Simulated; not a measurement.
**Run report: ZnO, single-point calculation**

- system: ZnO (Cc, 4 atoms in the cell)
- method: DFT PBEsol, scalar-relativistic, plane waves, PAW, PAW set soft_1, no spin polarisation

The structure derives from an entry of the Crystallography Open Database. Figures and captions count atoms from 1; the log counts them from 0 in places.

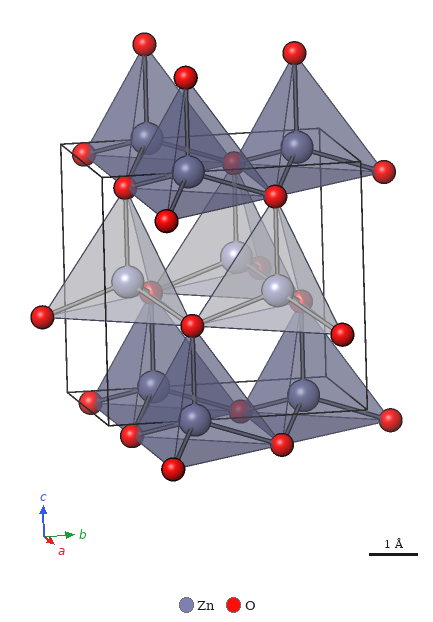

**Figure 1.** The structure (polyhedral view of the cell 2 times as large as that of the calculation, set on its symmetry axes, seen slightly off an axis; polyhedra are completed across the faces of the cell).

Input file
```yaml
crystal:
  lattice:
    - [3.2309318303, 0.0, -0.1615465915]
    - [-1.6154659151, 2.7980690429, 0.0807732958]
    - [-0.2607684071, 0.0, 5.2153681419]
  atoms:
    - { symbol: Zn, position: [0.3333333333, 0.6666666667, 0.0015754469] }
    - { symbol: Zn, position: [0.6666666667, 0.3333333333, 0.5015754469] }
    - { symbol: O, position: [0.3333333333, 0.6666666667, 0.3805245531] }
    - { symbol: O, position: [0.6666666667, 0.3333333333, 0.8805245531] }
basis:
  ecutwfc: 520.0
kpoints:
  mp_grid: { grid: [9, 9, 6] }
hamiltonian:
  xc: pbesol
  pseudopotentials: { kind: paw, paw: { folder: soft_1 } }
scf:
  occupations: { method: gaussian, width: 0.05 }
output:
  forces: true
  stress: true
  eigenvalues: true
  write_density: true
  write_potential: true
  elf: true
  volumetric_format: npy
```

Machine: 1 thread of Arm Neoverse N1, 98 GiB of memory available, shared host.

Launched with:
```bash
dft run input.yaml --threads 1 --pin off --max-ram 2048MiB --backend cpu --events-out ev --progress --plain --runs-dir out
```

Output
```
Warning: [file] the record states the generating functional pbe (its physics header spells it `PBE`), which answers neither for hamiltonian.xc's functional nor for the pbesol family's — results may be inconsistent (PPs are generated against a specific XC)
Warning: [file] the record states the generating functional pbe (its physics header spells it `PBE`), which answers neither for hamiltonian.xc's functional nor for the pbesol family's — results may be inconsistent (PPs are generated against a specific XC)
Engine: dft, aarch64-unknown-linux-gnu
Pseudopotentials: kind: paw
Pseudopotential: Zn, paw, valence charge 12, recommended cutoff 420 eV (normal), [file]
Pseudopotential: O, paw, valence charge 6, recommended cutoff 420 eV (normal), [file]
Functional definition: PBEsol
  exchange = pbesol_x
  correlation = pbesol_c
Crystal: 4 atoms, lattice volume = 47.031 Å³
Basis set: ecut = 520 eV, 1235 PW (Γ), exchange–correlation on 50×50×80 points (8 copies of the dense FFT grid, shifted against one another)
Bands: 22, of which v1, the nominal top of the filled ones, is band 18 counted from 1 (17 counted from 0)
Symmetry: 2 space group operations
Space group: Cc (ITA 9), of the structure as read, at distance tolerance 3.6e-5 Å
k-points: 140 of 486 (time reversal used)
Non-local potential: Zn, projectors of the file, l = 0: 2, l = 1: 2, l = 2: 3, l = 3: 1
Non-local potential: O, projectors of the file, l = 0: 2, l = 1: 2, l = 2: 1
PAW form: soft (Blöchl's): semilocal exchange-correlation on the pseudo side does not see the compensation charge
PAW frozen core: Zn, regenerated for the run's functional, and the local potential with it (the file was generated under x = pbe(κ = 0.804, μ = 0.2195149727645171), c = pbe(β = 0.06672455060314922))
PAW frozen core: O, regenerated for the run's functional, and the local potential with it (the file was generated under x = pbe(κ = 0.804, μ = 0.2195149727645171), c = pbe(β = 0.06672455060314922))
PAW one-centre angular grid: Zn, 590 points (default); XC on 64 Gauss nodes
PAW one-centre angular grid: O, 110 points (default); XC on 64 Gauss nodes
Initial density: superposition of atomic densities (chi_scale 0.1, normalization cell, long waves kept (reshape's long-wave potential 0.00 eV rms))
Initial wavefunctions: pseudopotential atomic-orbital guess
Functional: x = pbesol(κ = 0.804, μ = 0.12345679012345678), c = pbesol(β = 0.046)
SCF iter   1: F=—  HF=-7685.123135 eV  |F-HF|=—  |Δ(HF+E_count)|=         —  Δρ=1.11e-1  dr2=3.06e0  ethr=3.10e-3  ⟨swp⟩=6.1  Hψ=16101  notcnv=0
preconditioner: auto → Resta (q_TF=auto, 2.609 Å⁻¹)  ε∞=6.5  [insulator: Δε(μ)=0.933 eV  Ē_g=13.830 eV  σ=0.050 eV  W_gap=1.00  n_scr=18 (ndim 8)  ℏωp=32.5 eV  f_vac=0.000  D(μ)=0.00/eV (n_scr^D=0)  ε∞_Penn≈6.5]
SCF iter   2: F=—  HF=-7684.302816 eV  |F-HF|=—  |Δ(HF+E_count)|=   8.20e-1  Δρ=2.39e-2  dr2=1.93e-1  ethr=3.10e-3  ⟨swp⟩=2.7  Hψ=7188  notcnv=0
SCF iter   3: F=—  HF=-7684.193683 eV  |F-HF|=—  |Δ(HF+E_count)|=   1.09e-1  Δρ=1.74e-2  dr2=1.23e-1  ethr=5.36e-4  ⟨swp⟩=2.0  Hψ=7000  notcnv=0
SCF iter   4: F=—  HF=-7684.187858 eV  |F-HF|=—  |Δ(HF+E_count)|=   5.83e-3  Δρ=7.52e-3  dr2=1.76e-2  ethr=3.41e-4  ⟨swp⟩=2.0  Hψ=5882  notcnv=0
SCF iter   5: F=—  HF=-7684.198262 eV  |F-HF|=—  |Δ(HF+E_count)|=   1.04e-2  Δρ=2.01e-3  dr2=2.56e-3  ethr=4.89e-5  ⟨swp⟩=2.0  Hψ=6999  notcnv=0
SCF iter   6: F=—  HF=-7684.198284 eV  |F-HF|=—  |Δ(HF+E_count)|=   2.14e-5  Δρ=8.54e-4  dr2=2.40e-4  ethr=7.11e-6  ⟨swp⟩=2.6  Hψ=5510  notcnv=0
SCF iter   7: F=—  HF=-7684.198410 eV  |F-HF|=—  |Δ(HF+E_count)|=   1.26e-4  Δρ=1.76e-4  dr2=7.50e-6  ethr=6.67e-7  ⟨swp⟩=2.1  Hψ=4991  notcnv=0
SCF iter   8: F=—  HF=-7684.198430 eV  |F-HF|=—  |Δ(HF+E_count)|=   2.05e-5  Δρ=2.69e-5  dr2=3.98e-7  ethr=2.08e-8  ⟨swp⟩=2.0  Hψ=5289  notcnv=0
SCF iter   9: F=-7684.198431 eV  HF=-7684.198431 eV  |F-HF|=5.43e-9  |Δ(HF+E_count)|=   3.59e-7  Δρ=4.38e-6  dr2=9.78e-9  ethr=2.78e-10  ⟨swp⟩=10.4  Hψ=25058  notcnv=0
SCF 1 converged in 9 iterations: F = -7684.198431 eV  dr2 = 9.78e-9
  greatest PAW one-centre occupation: 0.987 electrons in one spin orbital (limit 2), on the Zn atom at site 1 (counted from 0), in its partial waves of l = 2
SCF converged after 9 iterations
Free energy (F): -7684.198431 eV
Harris-Foulkes:  -7684.198431 eV  (|F-HF|=5.43e-9)
Internal energy: -7684.198431 eV  (E = F + TS)
E sigma→0 (E₀):  -7684.198431 eV
Fermi energy:    7.585333 eV
--- Per-component energies (eV) ---
  E_band       = 62.503159
  E_kinetic    = 628.990432
  E_local      = -4420.034237  (includes V_loc(G=0)·N_el)
  E_nonlocal   = 1759.876715
  E_hartree    = 1655.485178
  E_xc         = -295.168551
  E_vxc        = -281.964699  (∫ρ·V_xc dr)
  E_paw        = -4039.767515  (= ΣΔE_a)
  E_vpaw       = -935.338248  (= ΣTr[D̂ρ^β])
  E_aug_tail   = 0.000570  (compensation charges beyond the density's cutoff)
  E_ewald      = -2975.246311
  E_core_change = 1.665288  (= ΣΔE_core)
  E_smearing   = -0.000000  (= −TS)
  E_closure    = 0.000000  (closes the sum)
  Σ components = -7684.198431   (vs F -7684.198431, Δ=0.00e0)
--- Forces (eV/Å), atoms counted from 1 ---
  atom   1  Zn     0.44277421     0.08846793     0.01160023
  atom   2  Zn     0.44277421    -0.08846793     0.01160023
  atom   3  O     -0.44277443     0.10039910    -0.01160642
  atom   4  O     -0.44277443    -0.10039910    -0.01160642
  max |Σ_I F_I| component: 1.24e-5 eV/Å
--- Stress (GPa, compression-positive) ---
        0.629717      -0.000000       5.396252
       -0.000000       0.273787      -0.000000
        5.396252      -0.000000       0.439693
  P = ⅓ Tr σ = 0.4477 GPa (4.477 kbar)
--- Band table (eV; the first three rows and the last of 140) ---
  k-point 0: bands = ["-10.9302", "-10.1404", "1.3730", "1.3812", "1.3893", "1.4756", "1.6182", "1.6186", "2.6119", "2.6132", "2.8296", "2.8296", "3.1345", "6.3904", "6.4077", "6.9821", "7.1902", "7.2879", "7.8828", "12.3997", "15.2418", "20.0091"]
  k-point 1: bands = ["-10.8804", "-10.1967", "1.2832", "1.3419", "1.3879", "1.4549", "1.6040", "1.6136", "2.6288", "2.6316", "2.8212", "2.8232", "3.4275", "6.4416", "6.4605", "6.4929", "7.1386", "7.1505", "8.5467", "12.1371", "15.4905", "19.8655"]
  k-point 2: bands = ["-10.7423", "-10.3478", "1.1578", "1.2425", "1.4007", "1.4349", "1.5756", "1.5874", "2.6717", "2.6764", "2.7977", "2.8016", "4.0981", "5.7052", "6.5876", "6.6024", "6.9985", "7.0052", "9.5439", "11.4655", "16.1724", "18.6319"]
  k-point 139: bands = ["-10.2965", "-9.9354", "1.1894", "1.3565", "1.7146", "1.7505", "1.9985", "2.0627", "2.5277", "2.7539", "2.8677", "3.1314", "3.5393", "4.1971", "4.3962", "4.6721", "5.9308", "6.3945", "12.3695", "14.3456", "15.9282", "15.9553"]
```

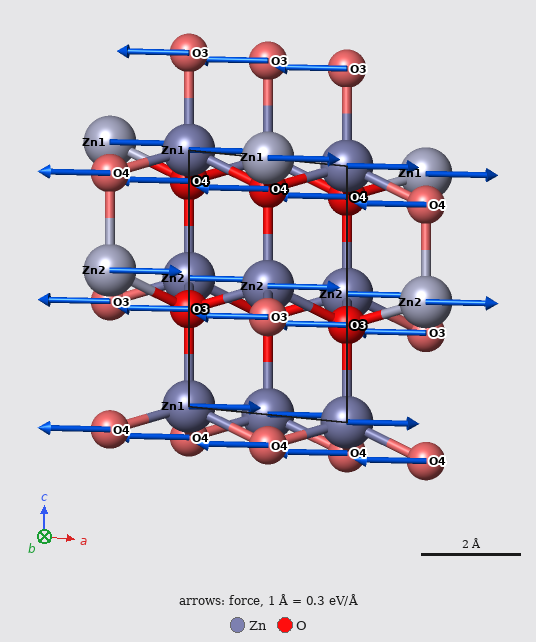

**Figure 2.** Forces on the atoms as blue arrows (ball-and-stick view of the cell 2 times as large as that of the calculation, set on its symmetry axes, along the b axis; neighbours outside the cell are drawn fainter; atoms are numbered from 1 in the order of the input). The largest act on O3, O4 (0.45 eV/Å); Zn1, Zn2 (0.45 eV/Å). The geometry is not a stationary point of this energy.

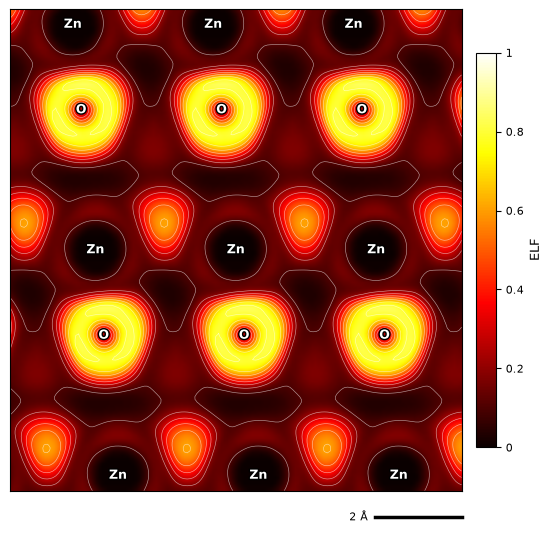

**Figure 3.** ELF on the (010) plane of the conventional cell. Zn–O (1.98 Å): the ELF is about 0.25 at the midpoint. In a PAW calculation such maps are meaningful between the atoms, not at the nuclei.

Key numbers

- outcome: converged
- space group (tolerance 0.01 Å): Cc (9)
- electrons treated: 36
- free energy: −7684.1984 eV
- Fermi energy: 7.585 eV
- gap on the k-point mesh: 0.59 eV
- pressure: 0.45 GPa
- largest force (length of the vector): 0.454 eV/Å
- wall time: 55 s
- peak memory: 0.45 GiB

Remarks

Warnings of the run: the PAW datasets were made with another functional.
